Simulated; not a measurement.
# Formation energy and levels of the vacancy V_C in SiC (F-43m), part 2 of 2

Wanted: the transition levels of a vacancy in SiC (F-43m), from a cell of 54 host atoms with 1 C taken out.

Place-levels on r2SCAN runs: charge-transition levels and formation energies with image-charge correction and potential alignment at the atomic sites.

So far. Step 3 (place-levels, r2SCAN): Under r2SCAN the gap is 1.71 eV, (+2/+1) 1.17, (+1/0) 1.69, (0/−2) 2.16 (outside the gap) (with band filling) eV.

## Step 3: place-levels, r2SCAN (continued)

Limit set by the element alone; other compounds of these elements are not counted. Chemical potentials from the elements' reference states: Si 0.00 eV, C -0.71 eV. Formation energy by charge state (Si-rich; gap 1.71 eV):

```tsv
charge	at valence top (eV)	at conduction bottom (eV)	correction included (eV)
+2	1.55	4.98	0.43
+1	2.72	4.44	0.02
0	4.41	4.41	0.00
−2	8.73	5.31	0.54
```

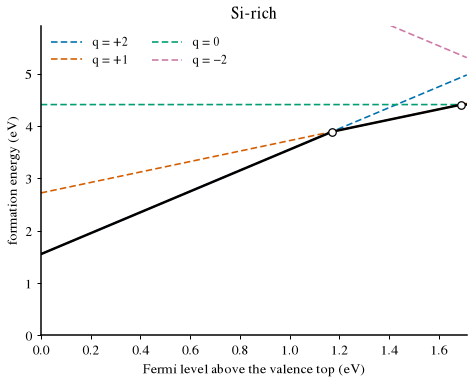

Formation energy against Fermi level; the thick line follows the lowest charge state and circles mark the transition levels.

The charge transition levels (eV, zero at the valence-band top of the host):

```tsv
	conduction bottom	valence top
V_C	1.71	0.00
```

```tsv
	level	energy (eV)
V_C	(+2/+1)	1.17
V_C	(+1/0)	1.69
V_C	(0/−2)	2.16
```

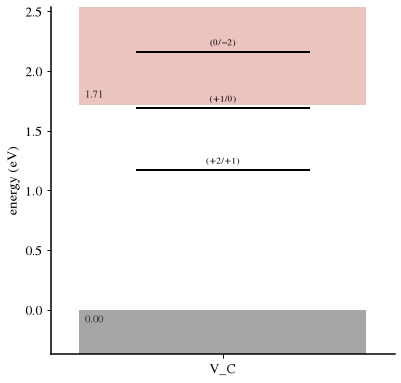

Charge transition levels. Shaded: valence and conduction bands.

## Step 4: Levels against the band edges, PBEsol

PBEsol on the same structure is run to see how far the result rests on the functional, though not on the errors that semilocal functionals share.

Input file qm2.pbesol/input.yaml:

```yaml
crystal:
  checkpoint: "../qm2.relax.run"
  host: checkpoint
total_charge: -2
basis:
  ecutwfc: 420
  xc_grid: 2
hamiltonian:
  xc: pbesol
kpoints:
  mp_grid: { grid: [2, 2, 2], shift: [0.5, 0.5, 0.5] }
scf:
  occupations: { method: fermi_dirac, width: 0.01 }
  max_iter: 100
output:
  forces: true
  eigenvalues: true
  charged_corrections:
    epsilon: 7.01
    static_epsilon: 10.34
    defect_position: [0.416667, 0.416667, 0.416667]
checkpoint:
  write: "../qm2.pbesol.run"
  compress: false
  write_wavefunctions: false
  write_every: 100000
```

Run time: 20 s. Hardware: 4 threads of Arm Neoverse V1, shared host; peak memory 1.8 GiB.

Input file levels.pbesol.yaml:

```yaml
host:
  run: host.pbesol.run
  levels_from: { run: edges.pbesol.run }
states: [qm2.pbesol.run, qm2_M2.pbesol.run, q0.pbesol.run, q0_M2.pbesol.run, qp1_M1.pbesol.run, qp2.pbesol.run, qp2_M2.pbesol.run]
geometry_from:
  qm2.pbesol.run: qm2.relax.run
  qm2_M2.pbesol.run: qm2_M2.relax.run
  q0.pbesol.run: q0.relax.run
  q0_M2.pbesol.run: q0_M2.relax.run
  qp1_M1.pbesol.run: qp1_M1.relax.run
  qp2.pbesol.run: qp2.relax.run
  qp2_M2.pbesol.run: qp2_M2.relax.run
  host.pbesol.run: host.relax.run
chemical_potentials:
  C:
    energy: -246.667945
    dataset: <sha256 of the dataset>
```

Run with:

```console
> dft place-levels levels.pbesol.yaml -- --threads 4 --pin off --max-ram 7536MiB
```

Numbers of over 12 decimals in the logs are rounded to 6 here.

Output:

```text
(+2/+1) 0.908 eV above the valence edge, 0.335 eV under the conduction edge
(+1/0) 1.460 eV above the valence edge, in the conduction band
[...]
formation energy of charge +2: +2.004 eV with the Fermi level at the valence edge
formation energy of charge +1: +2.912 eV with the Fermi level at the valence edge
formation energy of charge 0: +4.373 eV with the Fermi level at the valence edge
formation energy of charge -2: +7.709 eV with the Fermi level at the valence edge
  edges by pbesol of host.levels_from (edges.pbesol.run), its mesh sampled to repeats of 33.89 Å (the valence edge +0.096 eV and the conduction edge -0.480 eV from those of the host's own run), gap 1.243 eV; the host is sampled to repeats of 18.48 Å
[... the lines on each state left out ...]
```

The job ended after 0.45 s (4 threads).

Under PBEsol the gap is 1.24 eV, (+2/+1) 0.91, (+1/0) 1.46 (outside the gap), (0/−2) 1.67 (outside the gap) (with band filling) eV; the stage before (r2SCAN) gave a gap of 1.71 eV and levels within 0.49 eV of these.

## Step 5: Cost and result

Levels between neighbouring charges, in eV above each run's own valence top:

```tsv
	gap (eV)	(+2/+1)	(+1/0)	(0/−2)	CPU time a state at this stage (restarts are quicker than cold starts)
r2SCAN, 2×2×2 shifted mesh	1.71	1.17	1.69	2.16	2.7 min
PBEsol on r2SCAN structures, 2×2×2 shifted mesh	1.24	0.91	1.46	1.67	2.7 min
```

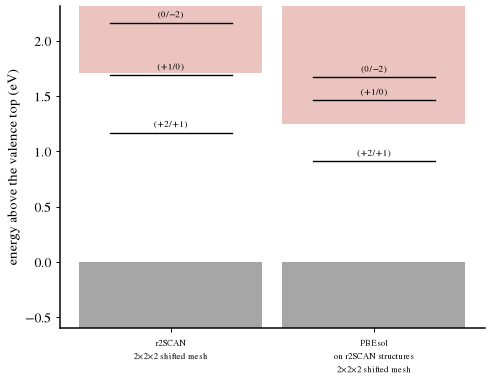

Levels between stable charges at each rung, each against its own band edges (shaded).

## Step 6: Outcome

```yaml
gap_of_the_host: 1.71 eV (r2SCAN)
level_plus_2_plus_1: 1.17 eV above the valence top
level_plus_1_over_0: 1.69 eV above the valence top
level_0_minus_2: 2.16 eV above the valence top, past the conduction bottom (2.49 eV above the valence top without the band-filling term)
lowest_of_the_charges_placed_just_above_the_valence_top_0p02_ev: +2
lowest_of_the_charges_placed_just_below_the_conduction_bottom_0p02_ev: 0
lowest_formation_energy_at_mid_gap_of_the_charges_run_c_rich: 3.98 eV
lowest_formation_energy_at_mid_gap_of_the_charges_run_si_rich: 3.27 eV
```

Of the charges placed (−2, 0, +1 and +2), the lowest changes at 1.17 eV (+2/+1) and 1.69 eV (+1/0) above the valence top, in a gap of 1.71 eV. (+1/0) lies 0.02 eV from a band edge, less than the doubt on such levels. Charge −1 is missing from the list. Charges above +2 were not placed, so these runs say nothing of levels that involve them. States placed: +2 at 0 μB and 2 μB; +1 at 1 μB; 0 at 0 μB and 2 μB; −2 at 0 μB and 2 μB. Other spin states or structures, where not listed, weren't placed. The program finds carriers beyond a band edge of the host and adds a band-filling term at charge −2 (-0.65 eV); steps to such a charge show no bound level, and a defect level inside a band would be read the same way. Charge −1 was tried but is not among the states placed, since no run of it finished at this stage. The program doubts the alignment of potentials for at least one state, a sign that the cell is small. Limits: r2SCAN makes the gap too small and tends to spread out bound carriers.

Comparison with the measured values:

| quantity | measured | PBEsol | r2SCAN |
| --- | --- | --- | --- |
| band gap (least gap of the host) (eV) | 2.4 | 1.24 (-1.16 eV) | 1.71 (-0.69 eV) |

Measured values from pmc:7200658 (2020).

**Verdict.** For the band gap, of the levels listed nearest comes r2SCAN (-0.69 eV, a clear miss) and farthest PBEsol (-1.16 eV, a clear miss). Local and semilocal functionals usually give gaps below the measured ones. Zero-point and thermal motion shift the measured gap.

[Logs are printed without paths, hosts, clocks, repeated set-up lines and the standing remarks that a program may print on its own settings, such as how far it seeks lower states.]

[Hosts, paths, dates, database ids (printed as entryN), source tags and the programs' standing remarks are cut or masked in the printed files.]

[Where a table of states has a column of steps, it counts the stored structures, which are thinned; the runs took as many ionic steps or more.]

[A defect's name tells the site on which it was built; relaxed atoms can leave that site.]

[For some hosts the program warned that the k-mesh of the response run may be too coarse for force constants and the static dielectric constant; such warnings are not shown here.]
